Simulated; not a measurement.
**Single-point calculation, with input and output: Mn3SnN (part 1 of 2)**

The run: single-point calculation of Mn3SnN (Pm-3m, 5 atoms in the cell). Method and program: DFT r2SCAN, scalar-relativistic, plane waves, PAW, spin-polarised.

The structure derives from an entry of the Crystallography Open Database. It belongs to a series of runs on one base structure; here: volume × 0.91. Figures and captions count atoms from 1; the log counts them from 0 in places.

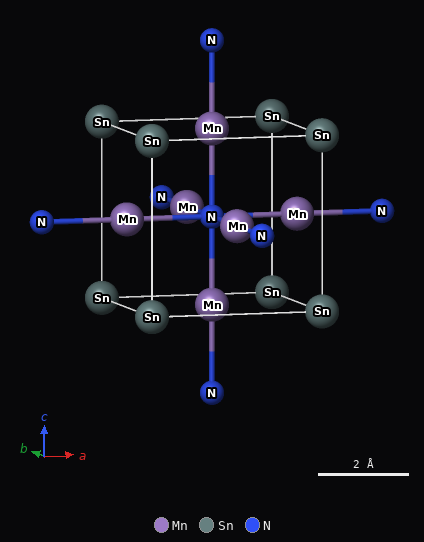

**Figure 1.** The input geometry (ball-and-stick view of the cell of the calculation, seen slightly off an axis; bonded neighbours outside the cell are drawn too). An atom can appear more than once, as a periodic image.

The input
```yaml
crystal:
  lattice:
    - [3.9748746371, 0.0, 0.0]
    - [0.0, 3.9748746371, 0.0]
    - [0.0, 0.0, 3.9748746371]
  atoms:
    - { symbol: Mn, position: [0.0, 0.5, 0.5], spin: 3.49 }
    - { symbol: Mn, position: [0.5, 0.0, 0.5], spin: 3.49 }
    - { symbol: Mn, position: [0.5, 0.5, 0.0], spin: 3.49 }
    - { symbol: Sn, position: [0.0, 0.0, 0.0], spin: -0.13 }
    - { symbol: "N", position: [0.5, 0.5, 0.5] }
basis:
  ecutwfc: 500
kpoints:
  mp_grid: { grid: [10, 10, 10] }
hamiltonian:
  xc: r2scan
scf:
  occupations: { method: gaussian, width: 0.1 }
output:
  forces: true
  stress: true
  eigenvalues: true
  populations: true
  write_density: true
  write_potential: true
  elf: true
  volumetric_format: npy
magnetization:
  spin_polarized: true
```

Run as:
```bash
dft run input.yaml --threads 1 --pin off --max-ram 2560MiB --backend cpu --events-out ev --progress --plain --runs-dir out
```

Log
```
Engine: dft, aarch64-unknown-linux-gnu
Pseudopotentials: kind: paw
Pseudopotential: Mn, paw, valence charge 15, recommended cutoff 500 eV (meta_gga), Mn.paw
Pseudopotential: Sn, paw, valence charge 14, recommended cutoff 500 eV (meta_gga), Sn.paw
Pseudopotential: N, paw, valence charge 5, recommended cutoff 500 eV (meta_gga), N.paw
Functional definition: r2SCAN
  parameter k0 = 0.174
  parameter k1 = 0.065
  parameter a1 = 4.9479
  exchange = r2scan_x(k0 = k0, k1 = k1, a1 = a1)
  correlation = r2scan_c
Crystal: 5 atoms, lattice volume = 62.802 Å³
Basis set: ecut = 500 eV, 1575 PW (Γ), exchange–correlation on 120×120×120 points (64 copies of the dense FFT grid, shifted against one another)
Bands: 45, of which v1, the nominal top of the filled ones, is band 32 counted from 1 (31 counted from 0)
Symmetry: 48 space group operations
Space group: Pm-3m (ITA 221), of the structure as read, at distance tolerance 4.0e-5 Å
Magnetic group: BNS 221.92 (UNI 1594), of the structure as read, at distance tolerance 4.0e-5 Å
k-points: 56 of 1000
Non-local potential: Mn, projectors of the file, l = 0: 3, l = 1: 2, l = 2: 3, l = 3: 1
Non-local potential: Sn, projectors of the file, l = 0: 2, l = 1: 2, l = 2: 2, l = 3: 2
Non-local potential: N, projectors of the file, l = 0: 2, l = 1: 2, l = 2: 1
PAW form: soft (Blöchl's): semilocal exchange-correlation on the pseudo side does not see the compensation charge
PAW frozen core: Mn, regenerated for the run's functional (the file was generated under x = pbe(κ = 0.804, μ = 0.2195149727645171), c = pbe(β = 0.06672455060314922))
PAW frozen core: Sn, regenerated for the run's functional (the file was generated under x = pbe(κ = 0.804, μ = 0.2195149727645171), c = pbe(β = 0.06672455060314922))
PAW frozen core: N, regenerated for the run's functional (the file was generated under x = pbe(κ = 0.804, μ = 0.2195149727645171), c = pbe(β = 0.06672455060314922))
PAW one-centre angular grid: Mn, 590 points (default); XC on 160 Gauss nodes
PAW one-centre angular grid: Sn, 590 points (default); XC on 249 of its mesh's 2787 points in the sphere
PAW one-centre angular grid: N, 302 points (default); XC on 160 Gauss nodes
Initial density: superposition of atomic densities (chi_scale 0.1, normalization cell, long waves kept (reshape's long-wave potential 0.01 eV rms))
Starting moments: Σ|m| = 10.6 μB on 4 of 5 sites
Initial wavefunctions: pseudopotential atomic-orbital guess
Functional: x = r2scan, c = r2scan; τ floored in thin density (d = 2e-4 eV/Å³)
iter 1 solved again at ethr=1.47e-3 eV; its pass at ethr=3.10e-3 eV (dr2=9.42e-1 eV) is discarded
SCF iter   1: F=—  HF=-18132.722102 eV  |F-HF|=—  |Δ(HF+E_count)|=         —  Δρ=4.22e-2 (↑4.22e-2 ↓1.87e-2)  dr2=1.08e0  dr2_τ=5.54e-2  dr2_m=3.37e-1  M=9.942 μB ∫|m|=10.318 μB  β_m=1.00  ethr=1.47e-3  ⟨swp⟩=3.0  Hψ=28024  notcnv=0
Mixer restart at iter 1: flushing history
preconditioner: auto → Kerker (q_TF=auto, 2.737 Å⁻¹)  [metal: Δε(μ)=0.018 eV  Ē_g=13.265 eV  σ=0.100 eV  W_gap=0.10  n_scr=18 (ndim 8)  ℏωp=29.6 eV  f_vac=0.000  D(μ)=2.70/eV (n_scr^D=26)]
spin=Collinear: Kerker preconditioning applied to the charge; magnetization (m = ρ↑ − ρ↓) channel mixes plain (no charge-response kernel on spin).
SCF iter   2: F=—  HF=-18133.805629 eV  |F-HF|=—  |Δ(HF+E_count)|=    1.08e0  Δρ=1.95e-2 (↑1.95e-2 ↓1.58e-2)  dr2=7.31e-1  dr2_τ=7.23e-3  dr2_m=6.10e-3  M=9.848 μB ∫|m|=10.391 μB  β_m=1.00  ethr=1.47e-3  ⟨swp⟩=3.3  Hψ=9439  notcnv=0  defer=286  κ⁻¹=1.0e0(r=1)
SCF iter   3: F=—  HF=-18135.326307 eV  |F-HF|=—  |Δ(HF+E_count)|=    1.52e0  Δρ=1.38e-2 (↑1.23e-2 ↓1.38e-2)  dr2=4.96e-1  dr2_τ=2.84e-3  dr2_m=7.14e-4  M=9.820 μB ∫|m|=10.405 μB  β_m=1.00  ethr=1.14e-3  ⟨swp⟩=2.0  Hψ=7060  notcnv=0  defer=361  κ⁻¹=8.9e-2(r=2)
SCF iter   4: F=—  HF=-18136.343131 eV  |F-HF|=—  |Δ(HF+E_count)|=    1.02e0  Δρ=6.74e-3 (↑5.71e-3 ↓6.74e-3)  dr2=1.26e-1  dr2_τ=5.84e-4  dr2_m=3.26e-3  M=9.766 μB ∫|m|=10.346 μB  β_m=1.00  ethr=7.75e-4  ⟨swp⟩=3.0  Hψ=9316  notcnv=0  defer=360  κ⁻¹=3.4e-2(r=3)
SCF iter   5: F=—  HF=-18136.223008 eV  |F-HF|=—  |Δ(HF+E_count)|=         —  Δρ=4.10e-3 (↑4.10e-3 ↓4.10e-3)  dr2=3.07e-2  dr2_τ=6.66e-4  dr2_m=2.54e-4  M=9.721 μB ∫|m|=10.267 μB  β_m=1.00  ethr=1.97e-4  ⟨swp⟩=2.4  Hψ=8827  notcnv=0  defer=360
Mixer restart at iter 5: flushing history
SCF iter   6: F=—  HF=-18136.255002 eV  |F-HF|=—  |Δ(HF+E_count)|=   3.20e-2  Δρ=3.24e-3 (↑3.05e-3 ↓3.24e-3)  dr2=1.88e-2  dr2_τ=3.20e-4  dr2_m=2.77e-5  M=9.729 μB ∫|m|=10.276 μB  β_m=1.00  ethr=4.79e-5  ⟨swp⟩=2.0  Hψ=5981  notcnv=0  defer=360  κ⁻¹=1.0e0(r=1)
SCF iter   7: F=—  HF=-18136.302156 eV  |F-HF|=—  |Δ(HF+E_count)|=   4.72e-2  Δρ=1.71e-3 (↑1.40e-3 ↓1.71e-3)  dr2=5.04e-3  dr2_τ=6.44e-5  dr2_m=3.22e-5  M=9.758 μB ∫|m|=10.302 μB  β_m=1.00  ethr=2.94e-5  ⟨swp⟩=2.0  Hψ=9380  notcnv=0  defer=360  κ⁻¹=2.2e-2(r=2)
SCF iter   8: F=—  HF=-18136.306545 eV  |F-HF|=—  |Δ(HF+E_count)|=   4.39e-3  Δρ=1.03e-3 (↑7.68e-4 ↓1.03e-3)  dr2=1.58e-3  dr2_τ=2.78e-5  dr2_m=1.33e-5  M=9.767 μB ∫|m|=10.313 μB  β_m=1.00  ethr=7.88e-6  ⟨swp⟩=1.7  Hψ=5728  notcnv=0  defer=360  κ⁻¹=1.4e-2(r=3)
SCF iter   9: F=—  HF=-18136.308378 eV  |F-HF|=—  |Δ(HF+E_count)|=   1.83e-3  Δρ=4.02e-4 (↑3.23e-4 ↓4.02e-4)  dr2=2.25e-4  dr2_τ=3.22e-6  dr2_m=1.63e-6  M=9.774 μB ∫|m|=10.322 μB  β_m=1.00  ethr=2.48e-6  ⟨swp⟩=2.0  Hψ=6471  notcnv=0  defer=360  κ⁻¹=2.4e-3(r=4)
SCF iter  10: F=—  HF=-18136.308582 eV  |F-HF|=—  |Δ(HF+E_count)|=   2.04e-4  Δρ=1.18e-4 (↑1.07e-4 ↓1.18e-4)  dr2=1.36e-5  dr2_τ=4.08e-7  dr2_m=1.75e-6  M=9.776 μB ∫|m|=10.325 μB  β_m=1.00  ethr=3.51e-7  ⟨swp⟩=2.0  Hψ=6708  notcnv=0  defer=360  κ⁻¹=8.6e-4(r=5)
SCF iter  11: F=—  HF=-18136.308619 eV  |F-HF|=—  |Δ(HF+E_count)|=   3.77e-5  Δρ=6.78e-5 (↑6.78e-5 ↓5.83e-5)  dr2=3.21e-6  dr2_τ=5.32e-8  dr2_m=9.88e-8  M=9.778 μB ∫|m|=10.327 μB  β_m=1.00  ethr=2.13e-8  ⟨swp⟩=2.0  Hψ=8635  notcnv=0  defer=360  κ⁻¹=3.5e-5(r=6)
SCF iter  12: F=—  HF=-18136.308625 eV  |F-HF|=—  |Δ(HF+E_count)|=   5.93e-6  Δρ=3.38e-5 (↑3.30e-5 ↓3.38e-5)  dr2=1.17e-6  dr2_τ=1.97e-8  dr2_m=1.05e-8  M=9.778 μB ∫|m|=10.328 μB  β_m=1.00  ethr=5.02e-9  ⟨swp⟩=2.3  Hψ=8158  notcnv=0  defer=360  κ⁻¹=1.5e-5(r=7)
SCF iter  13: F=—  HF=-18136.308629 eV  |F-HF|=—  |Δ(HF+E_count)|=   4.25e-6  Δρ=1.45e-5 (↑1.45e-5 ↓8.93e-6)  dr2=2.07e-7  dr2_τ=1.40e-9  dr2_m=1.11e-8  M=9.779 μB ∫|m|=10.328 μB  β_m=1.00  ethr=1.82e-9  ⟨swp⟩=2.0  Hψ=8645  notcnv=0  defer=360  κ⁻¹=2.5e-6(r=8)
SCF iter  14: F=—  HF=-18136.308629 eV  |F-HF|=—  |Δ(HF+E_count)|=   3.86e-8  Δρ=6.02e-6 (↑6.02e-6 ↓5.77e-6)  dr2=3.31e-8  dr2_τ=7.22e-10  dr2_m=3.89e-10  M=9.779 μB ∫|m|=10.328 μB  β_m=1.00  ethr=3.23e-10  ⟨swp⟩=2.0  Hψ=8300  notcnv=0  defer=360  κ⁻¹=3.4e-7(r=8)
SCF iter  15: F=-18136.308630 eV  HF=-18136.308630 eV  |F-HF|=4.03e-8  |Δ(HF+E_count)|=   3.71e-8  Δρ=3.50e-6 (↑3.03e-6 ↓3.50e-6)  dr2=1.10e-8  dr2_τ=2.85e-10  dr2_m=2.79e-10  M=9.779 μB ∫|m|=10.328 μB  ethr=5.17e-11  ⟨swp⟩=11.5  Hψ=34563  notcnv=0
SCF 1 converged in 15 iterations: F = -18136.308630 eV  dr2 = 1.10e-8
  greatest PAW one-centre occupation: 1.004 electrons in one spin orbital (limit 2), on the Mn atom at site 1 (counted from 0), in its partial waves of l = 1
```

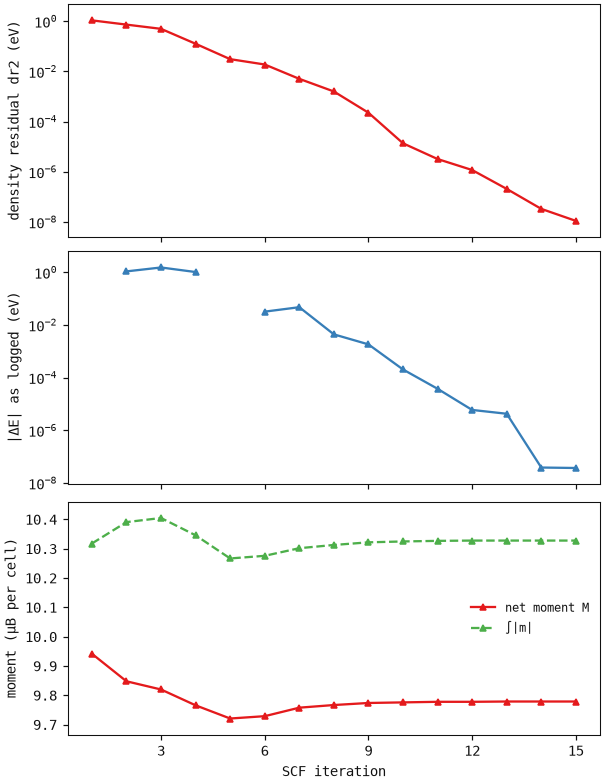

**Figure 2.** Convergence of the self-consistent field: density residual dr2, size of the energy change and magnetic moment against the SCF iteration. The residual falls at every step. The net moment goes from 9.9 to 9.8 μB per cell.

```
WARN: an SCF from ferrimagnetic starting moments (-3.49, 3.49, 3.49, -0.13, 0.00 Bohr magnetons, atom by atom) was not made, by what the run has read of turns of its moments that order reads lower: the deck asks for what bars it, or types moments that do (magnetization.spin_polarized, in the input reference, names some of the keys), or the run goes by scf.lower_state_search: light, the default, which as a rule tries one only behind a close that has lost an order of both signs, or on which an open d or half-filled 4f shell of a PAW file has lost a moment that was set nearer to Hund's than to what is left; or, under a Hubbard U, one that names an f shell that the input leaves bare beside given moments, or a larger moment for a shell of low spin that is given one. standard, with a start from the atoms, tries one behind each close (in a relaxation, ahead of its steps or at their end). To set out from that order, type those moments (crystal.atoms[].spin; where shells were raised to Hund's moment, beside crystal.symmetry.detect: false) under scf.lower_state_search: light. The bands of the close that named these starting moments, or of the one ahead of a search that led to it (under cold or Methfessel-Paxton smearing those of the Gaussian ahead of it) read a cost of -367.53 meV for the turn to them, carried on from a small turn (-367.53 by the pairs of d shells alone)
this state was not tested for a lower state beside it, because the mixer in use, unlike msr1, does not test its closes by its own steps (another_mixer; see scf.mixing.algorithm and scf.lower_state_search)
SCF converged after 15 iterations
Magnetization: 9.7786 μB (36.8893 up, 27.1107 down)
Absolute magnetization: 10.3269 μB (∫|ρ↑−ρ↓|, with the PAW one-centre terms)
Spin contamination: 0.2906 ħ² per cell (⟨S²⟩ above its minimum at these occupations)
Per-site moments (μB) at R_I (Å): [(2.917023388689594, 0.8198178939018751), (2.917023388689593, 0.8198178939018751), (2.917023388689594, 0.8198178939018751), (-0.0944287922061349, 1.1593975842321789), (-0.004574071665845015, 0.8198178939018751)]
Free energy (F): -18136.308630 eV
Harris-Foulkes:  -18136.308630 eV  (|F-HF|=4.03e-8)
Internal energy: -18136.294920 eV  (E = F + TS)
E sigma→0 (E₀):  -18136.301775 eV
Entropy (-TS):   -0.013709 eV (-2.742 meV/atom)
Fermi energy:    17.428319 eV
--- Per-component energies (eV) ---
  E_band       = -659.214768
  E_kinetic    = 1241.115972
  E_local      = -6318.200317  (includes V_loc(G=0)·N_el)
  E_nonlocal   = 760.130933
  E_hartree    = 2819.412459
  E_xc         = -764.453728
  E_vxc        = -675.146689  (∫ρ·V_xc dr)
  E_paw        = -8233.880047  (= ΣΔE_a)
  E_vpaw       = -1350.541151  (= ΣTr[D̂ρ^β])
  E_aug_tail   = 0.000002  (compensation charges beyond the density's cutoff)
  E_vtau       = 44.600678  (kinetic-family band-sum trace: ∫τ·v_τ [+ j·A + Jᵃ·Aᵃ] dr)
  E_ewald      = -7640.276820
  E_core_change = -0.143374  (= ΣΔE_core)
  E_smearing   = -0.013709  (= −TS)
  E_closure    = -0.000000  (closes the sum)
  Σ components = -18136.308630   (vs F -18136.308630, Δ=0.00e0)
```

Run time: the r2SCAN single point behind this (5 atoms in its input) took 97 s of wall time on one thread of Arm Neoverse V1, with a peak memory of 0.69 GiB. The host was shared, and the program was a development build.
